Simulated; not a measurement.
# C₃H₈OS: a spread of methods and bases, part 2 of 2

Gaussian basis; the settings change from run to run.

### Step 7. LC-wPBE/aug-cc-pVTZ

This run has density fitting with cc-pVTZ-jkfit, finite nuclei, high accuracy.

The input, in.yaml:

```yaml
crystal:
  periodic: [false, false, false]
  atoms:
    - {symbol: C, position_ang: [-1.080161, 1.377353, 0.896877]}
    - {symbol: O, position_ang: [-0.216873, 0.284442, 0.749355]}
    - {symbol: C, position_ang: [-0.257237, -0.263874, -0.540675]}
    - {symbol: C, position_ang: [0.766899, -1.366693, -0.630599]}
    - {symbol: S, position_ang: [2.472838, -0.781667, -0.480127]}
    - {symbol: H, position_ang: [-2.126248, 1.091717, 0.718443]}
    - {symbol: H, position_ang: [-0.819975, 2.190296, 0.205306]}
    - {symbol: H, position_ang: [-0.982966, 1.738056, 1.920905]}
    - {symbol: H, position_ang: [-1.259714, -0.674892, -0.745268]}
    - {symbol: H, position_ang: [-0.047102, 0.509403, -1.294234]}
    - {symbol: H, position_ang: [0.706043, -1.843583, -1.610894]}
    - {symbol: H, position_ang: [0.567598, -2.128061, 0.125973]}
    - {symbol: H, position_ang: [2.297298, -0.167095, 0.699738]}
basis:
  gaussian: {orbitals: aug-cc-pVTZ, fitting: {mean_field: cc-pVTZ-jkfit}, nuclear_model: gaussian}
hamiltonian: {xc: {name: LC-wPBE}}
accuracy: high
```

Launch:

```bash
> dft run in.yaml --threads 4 --pin off --events-out ev --progress --plain --max-ram 10444MiB
```

The program printed, shortened:

```text
Functional definition: LC-wPBE
  name "LC-wPBE"
  cite "Vydrov & Scuseria, J. Chem. Phys. 125, 234109 (2006) doi:10.1063/1.2409292"
  cite "Heyd & Scuseria, J. Chem. Phys. 120, 7274 (2004) doi:10.1063/1.1668634"
  cite "Ernzerhof & Perdew, J. Chem. Phys. 109, 3313 (1998) doi:10.1063/1.476928"
  cite "Perdew, Burke & Ernzerhof, Phys. Rev. Lett. 77, 3865 (1996) doi:10.1103/PhysRevLett.77.3865"
  parent pbe
[...]
677 factors; integrals over basis functions are off by at most 7.2e-1 eV
677 factors; integrals over basis functions are off by at most 1.2e-2 eV
[...]
mean field -16119.84903036 eV, -592.3935254397 hartree, gradient 5.0e-8 eV, S^2 0.000000; 0 other end points of the search recorded, 0 dependent functions left out
reference -16119.84903036 eV, -592.3935254397 hartree; 25, 25 occupied and 393, 393 virtual orbitals, 677 factors
Total energy: -16119.84903036 eV, -592.3935254397 hartree
```

Run time: 8 s. Hardware: 4 threads of Intel Xeon 6975P-C, shared host; peak memory 1.7 GiB.

### Step 8. wPBEh/def2-TZVP

This run has charge -1, multiplicity 2, restricted open-shell orbitals.

Edit in.yaml of step 7 so:

```diff
@@ -17,4 +17,5 @@
 basis:
-  gaussian: {orbitals: aug-cc-pVTZ, fitting: {mean_field: cc-pVTZ-jkfit}, nuclear_model: gaussian}
-hamiltonian: {xc: {name: LC-wPBE}}
-accuracy: high
+  gaussian: {orbitals: def2-TZVP}
+total_charge: -1
+magnetization: {spin_polarized: false, initial_magnetization: 1}
+hamiltonian: {xc: {name: wPBEh}}
```

Same command.

The program printed, shortened:

```text
Functional definition: wPBEh
  name "wPBEh"
  cite "Heyd, Scuseria & Ernzerhof, J. Chem. Phys. 118, 8207 (2003) doi:10.1063/1.1564060"
  cite "Krukau, Vydrov, Izmaylov & Scuseria, J. Chem. Phys. 125, 224106 (2006) doi:10.1063/1.2404663"
  cite "Heyd & Scuseria, J. Chem. Phys. 120, 7274 (2004) doi:10.1063/1.1668634"
  cite "Ernzerhof & Perdew, J. Chem. Phys. 109, 3313 (1998) doi:10.1063/1.476928"
  cite "Perdew, Burke & Ernzerhof, Phys. Rev. Lett. 77, 3865 (1996) doi:10.1103/PhysRevLett.77.3865"
  parent pbe
[...]
1314 factors; their error is unknown
99 factors; integrals over basis functions are off by at most 3.7e-7 eV
[...]
mean field -16114.61512527 eV, -592.2011829752 hartree, gradient 2.4e-5 eV, S^2 0.750000; 11 other end points of the search recorded, 0 dependent functions left out
reference -16114.61517655 eV, -592.2011848598 hartree; 26, 25 occupied and 183, 184 virtual orbitals, 1314 factors
Total energy: -16114.61517655 eV, -592.2011848598 hartree
```

It took 12 s on 4 threads of Intel Xeon 6975P-C, shared host; peak memory 0.86 GiB.

### Step 9. r2SCANh/6-31G*

Options: atoms shaken by 0.08 Å, a point charge of 1.00 e beside it, D4 dispersion.

The input, in.yaml:

```yaml
crystal:
  periodic: [false, false, false]
  atoms:
    - {symbol: C, position_ang: [-1.049089, 1.350645, 0.876236]}
    - {symbol: O, position_ang: [-0.227281, 0.378490, 0.830538]}
    - {symbol: C, position_ang: [-0.422905, -0.298037, -0.568857]}
    - {symbol: C, position_ang: [0.809428, -1.430495, -0.524159]}
    - {symbol: S, position_ang: [2.416794, -0.845224, -0.518673]}
    - {symbol: H, position_ang: [-2.099047, 1.003279, 0.756011]}
    - {symbol: H, position_ang: [-0.734135, 2.090009, 0.200794]}
    - {symbol: H, position_ang: [-1.075521, 1.724553, 1.954998]}
    - {symbol: H, position_ang: [-0.983080, -0.613395, -0.850638]}
    - {symbol: H, position_ang: [-0.027743, 0.544106, -1.328391]}
    - {symbol: H, position_ang: [0.708855, -1.900657, -1.716135]}
    - {symbol: H, position_ang: [0.456456, -2.089667, 0.161007]}
    - {symbol: H, position_ang: [2.219607, -0.190991, 0.801148]}
basis:
  gaussian: {orbitals: "6-31G*", point_charges: [{charge: 1.00, position_ang: [7.109, -0.945, -0.696]}]}
hamiltonian: {xc: {name: r2SCANh}, dispersion: d4}
```

The command is unchanged.

The program printed, shortened:

```text
Functional definition: r2SCANh
  name "r2SCANh"
  cite "Bursch, Neugebauer, Ehlert & Grimme, J. Chem. Phys. 156, 134105 (2022) doi:10.1063/5.0086040"
  cite "Furness, Kaplan, Ning, Perdew & Sun, J. Phys. Chem. Lett. 11, 8208 (2020) doi:10.1021/acs.jpclett.0c02405"
  cite "Furness, Kaplan, Ning, Perdew & Sun, J. Phys. Chem. Lett. 11, 9248 (2020) doi:10.1021/acs.jpclett.0c03077"
  parent r2scan
[...]
986 factors; integrals over basis functions are off by at most 7.5e-4 eV
[...]
mean field -16109.78623114 eV, -592.0237243891 hartree, gradient 8.0e-5 eV, S^2 0.000000; 0 other end points of the search recorded, 0 dependent functions left out
reference -16109.78623852 eV, -592.0237246603 hartree; 25, 25 occupied and 70, 70 virtual orbitals, 986 factors
Total energy: -16109.85430598 eV, -592.0262260932 hartree
```

Run time: 1.4 s. Hardware: 4 threads of Intel Xeon 6975P-C, shared host.

### Step 10. wB97X-V/def2-TZVPD

This run has charge +1, multiplicity 2, restricted open-shell orbitals.

The input, in.yaml:

```yaml
crystal:
  periodic: [false, false, false]
  atoms:
    - {symbol: C, position_ang: [-1.080161, 1.377353, 0.896877]}
    - {symbol: O, position_ang: [-0.216873, 0.284442, 0.749355]}
    - {symbol: C, position_ang: [-0.257237, -0.263874, -0.540675]}
    - {symbol: C, position_ang: [0.766899, -1.366693, -0.630599]}
    - {symbol: S, position_ang: [2.472838, -0.781667, -0.480127]}
    - {symbol: H, position_ang: [-2.126248, 1.091717, 0.718443]}
    - {symbol: H, position_ang: [-0.819975, 2.190296, 0.205306]}
    - {symbol: H, position_ang: [-0.982966, 1.738056, 1.920905]}
    - {symbol: H, position_ang: [-1.259714, -0.674892, -0.745268]}
    - {symbol: H, position_ang: [-0.047102, 0.509403, -1.294234]}
    - {symbol: H, position_ang: [0.706043, -1.843583, -1.610894]}
    - {symbol: H, position_ang: [0.567598, -2.128061, 0.125973]}
    - {symbol: H, position_ang: [2.297298, -0.167095, 0.699738]}
basis:
  gaussian: {orbitals: def2-TZVPD}
total_charge: 1
magnetization: {spin_polarized: false, initial_magnetization: 1}
hamiltonian: {xc: {name: wB97X-V}}
output: {forces: true}
```

Launched as before.

The program printed, shortened:

```text
Functional definition: wB97X-V
  name "wB97X-V"
  cite "Mardirossian & Head-Gordon, Phys. Chem. Chem. Phys. 16, 9904 (2014) doi:10.1039/C3CP54374A"
  cite "Becke, J. Chem. Phys. 107, 8554 (1997) doi:10.1063/1.475007"
  cite "Vydrov & Van Voorhis, J. Chem. Phys. 133, 244103 (2010) doi:10.1063/1.3521275"
[...]
      + integral(e_c_pw_opposite_spin*poly(b97_u_opposite, cos0, cos1)) + vv10(b, c)
1410 factors; their error is unknown
529 factors; integrals over basis functions are off by at most 1.9e-5 eV
[...]
mean field -16113.62292594 eV, -592.1647203223 hartree, gradient 1.3e-5 eV, S^2 0.750000; 3 other end points of the search recorded, 0 dependent functions left out
[...]
reference -16113.62292373 eV, -592.1647202411 hartree; 25, 24 occupied and 244, 245 virtual orbitals, 1410 factors
Total energy: -16113.62292373 eV, -592.1647202411 hartree
[...]
Atom 3 at     0.766899    -1.366693    -0.630599 Å, force     0.288721    -0.487153    -0.725825 eV/Å
Atom 4 at     2.472838    -0.781667    -0.480127 Å, force    -0.709728    -0.362225    -0.029269 eV/Å
Atom 5 at    -2.126248     1.091717     0.718443 Å, force     0.072749    -0.050966     0.025204 eV/Å
Atom 6 at    -0.819975     2.190296     0.205306 Å, force     0.036696    -0.026997     0.009497 eV/Å
Atom 7 at    -0.982966     1.738056     1.920905 Å, force     0.009780    -0.033357    -0.015115 eV/Å
Atom 8 at    -1.259714    -0.674892    -0.745268 Å, force     0.226299    -0.204921    -0.139683 eV/Å
Atom 9 at    -0.047102     0.509403    -1.294234 Å, force    -0.097922     0.004376    -0.087208 eV/Å
Atom 10 at     0.706043    -1.843583    -1.610894 Å, force     0.132203    -0.069957    -0.047538 eV/Å
Atom 11 at     0.567598    -2.128061     0.125973 Å, force     0.300957    -0.057800     0.356897 eV/Å
Atom 12 at     2.297298    -0.167095     0.699738 Å, force    -0.047044     0.252385     0.335147 eV/Å
Dipole moment:     0.583982    -0.362371    -0.338014 e Å
```

Run time: 21 s. Hardware: 4 threads of Intel Xeon 6975P-C, shared host; peak memory 1.4 GiB.

Largest force 1.168 eV/Å.

### Step 11. The runs in one table

```csv
level,charge,multiplicity,geometry,functions,energy (eV),time
B3LYP/def2-TZVPP,0,1,relaxed,278,-16126.741,3.5 s
HSE06/STO-3G,0,1,relaxed,37,-15927.006,0.35 s
RPA/STO-3G,0,3,relaxed,37,-15888.354,0.2 s
wB97/def2-mTZVP,0,1,relaxed,127,-16124.199,3.5 s
rPW86-PBE/cc-pVDZ,0,3,scaled,114,-16129.967,11 s
LC-wPBE/aug-cc-pVTZ,0,1,relaxed,418,-16119.849,8 s
wPBEh/def2-TZVP,-1,2,relaxed,209,-16114.615,12 s
r2SCANh/6-31G*,0,1,"shaken, point charge",95,-16109.854,1.4 s
wB97X-V/def2-TZVPD,1,2,relaxed,269,-16113.623,21 s
```

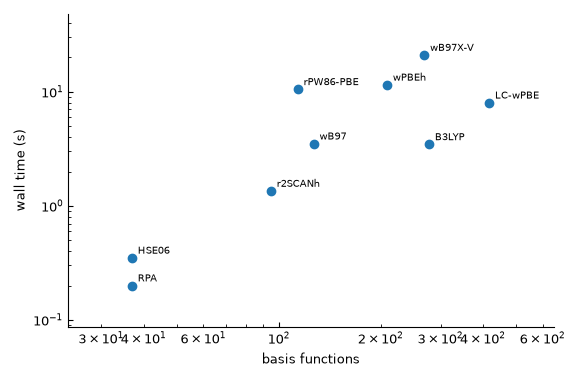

Wall time against the number of basis functions (shared host).

### Step 12. Outcome

What follows sums up all 2 parts.

| quantity | value |
| --- | --- |
| runs | 9 |
| quickest | RPA/STO-3G, 0.2 s |
| slowest | wB97X-V/def2-TZVPD, 21 s |
| spread of total energies, same state and geometry | 199.7 eV |
| dipole, same state and geometry | 2.27 to 2.47 D |

wB97X-V/def2-TZVPD took 105 times as long as RPA/STO-3G. The jobs differ in tasks and options as well as level. The totals spread over 200 eV; they can't be compared across methods or bases. At the PBE0-D4/def2-TZVP geometry and in the same state, the sound runs without point charges leave forces up to 0.41 eV/Å (B3LYP/def2-TZVPP).
